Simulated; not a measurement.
# N₂ (quintet): trial inputs and their diagnosis

2 inputs are run for N₂ (quintet) as typed; the log has to tell whether the result can be used and what must change.

Program: an electronic-structure code, Gaussian basis. Level of theory: the settings change from run to run. These are calculated values, not measurements.

### Step 1. The system

The geometry is a PBE0/def2-TZVP stationary point (not a proven minimum) of the parent state, kept for this charge and spin.

2 atoms, charge 0, spin multiplicity 5.

Atoms are counted from 1 here; the program's logs count them from 0.

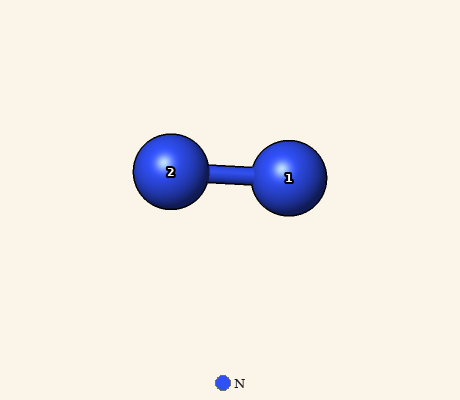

The geometry (nitrogen blue); atoms are numbered from 1 in the order of the file.

### Step 2. Attempt 1

in.yaml

```yaml
crystal:
  periodic: [false, false, false]
  atoms:
    - {symbol: N, position_ang: [0.000000, 0.000000, 0.000000]}
    - {symbol: N, position_ang: [0.000000, 0.000000, 1.266308]}
basis:
  gaussian: {orbitals: 6-31G}
magnetization: {spin_polarized: false, initial_magnetization: 4}
correlation: {method: mp4, electrons: outside_noble_gas}
```

Started as:

```console
$ dft run in.yaml --threads 1 --pin off --events-out ev --progress --plain --max-ram 2393MiB
```

Standard output:

```text
Error: YAML parse error: error: line 9 column 23: unknown variant `mp4`, expected one of mp2, rpa, ccsd, ccsd_t, bccd, bccd_t, ccsdt, ccsdt_q, ccsdt_q_b, ccsdtq, fci, sc_nevpt2, fic_nevpt4_sd, fic_mrcisd_q, fic_mrcisd_q_relaxed
 --> <input>:9:23
  |
7 |   gaussian: {orbitals: 6-31G}
8 | magnetization: {spin_polarized: false, initial_magnetization: 4}
9 | correlation: {method: mp4, electrons: outside_noble_gas}
  |                       ^ unknown variant `mp4`, expected one of mp2, rpa, ccsd, ccsd_t, bccd, bccd_t, ccsdt, ccsdt_q, ccsdt_q_b, ccsdtq, fci, sc_nevpt2, fic_nevpt4_sd, fic_mrcisd_q, fic_mrcisd_q_relaxed
```

Wall time 0.03 s (1 thread of Arm Neoverse V2, shared host).

What is wrong: The run was refused. The method's name isn't one that the program knows. To mend it, name one from the list in the message.

### Step 3. Attempt 2

in.yaml

```yaml
crystal:
  periodic: [false, false, false]
  atoms:
    - {symbol: N, position_ang: [0.000000, 0.000000, 0.000000]}
    - {symbol: N, position_ang: [0.000000, 0.000000, 1.266308]}
basis:
  gaussian: {orbitals: cc-pVDZ}
magnetization: {spin_polarized: true, initial_magnetization: 8}
correlation: {method: bccd, electrons: all}
```

Same command.

Standard output, cut to the lines that bear on the results:

```text
Functional definition: HF
  name "HF"
  cite "Fock, Z. Phys. 61, 126 (1930) doi:10.1007/BF01340294"
  parent pbe
[...]
274 factors; integrals over basis functions are off by at most 1.5e-3 eV
[...]
a density is far from that of the atoms, so the factors are made again for it
304 factors; integrals over basis functions are off by at most 8.5e-5 eV
[...]
mean field -2918.97691153 eV, -107.2704229452 hartree, gradient 6.9e-6 eV, S^2 20.004480; 17 other end points of the search recorded, 0 dependent functions left out
determinant -2918.97691153 eV, -107.2704229452 hartree, with singles and doubles -2922.47031511 eV, -107.3988031589 hartree
determinant -2918.94814815 eV, -107.2693659102 hartree, with singles and doubles -2922.47556243 eV, -107.3989959943 hartree
determinant -2918.27412648 eV, -107.2445960710 hartree, with singles and doubles -2921.90664085 eV, -107.3780885117 hartree
determinant -2917.82154116 eV, -107.2279638673 hartree, with singles and doubles -2921.47072468 eV, -107.3620688879 hartree
determinant -2915.97506091 eV, -107.1601069694 hartree, with singles and doubles -2920.09307222 eV, -107.3114410940 hartree
determinant -2918.97691153 eV, -107.2704229452 hartree, with singles and doubles -2922.47437417 eV, -107.3989523266 hartree
determinant -2918.94814815 eV, -107.2693659102 hartree, with singles and doubles -2922.47607476 eV, -107.3990148219 hartree
[...]
reference -2918.94814815 eV, -107.2693659102 hartree; 11, 3 occupied and 17, 25 virtual orbitals, 304 factors
second order -2.96261587 eV of doubles, -0.00000000 eV of singles
cycle   1  -3.52385013 eV  change    4.1e-3 eV  update   2.4e-3
[...]
cycle   7  -3.52165334 eV  change   -9.8e-7 eV  update   9.2e-7
WARN: these amplitudes may be one of several solutions (largest doubles amplitude 0.08, level shift 5.93 eV)
Total energy: -2922.46980149 eV, -107.3987842836 hartree
```

It took 2.3 s on 1 thread of Arm Neoverse V2, shared host.

What is wrong: The run converged, which proves nothing about the input. Far too many unpaired electrons are asked for. Its energy belongs to the state of multiplicity 9, not to the quintet that was meant. To mend it, set initial_magnetization to that of the wanted state.

### Step 4. Summary

```csv
attempt,level,ended,cause,time
1,'mp4'/6-31G,refused,the method's name isn't one that the program knows,0.03 s
2,BCCD on UHF/cc-pVDZ,converged,far too many unpaired electrons are asked for,2.3 s
```

1 refused, 1 converged. The input that converges on a wrong geometry or spin is the dangerous one: no error points at it, so geometry and ⟨S²⟩ have to be checked.
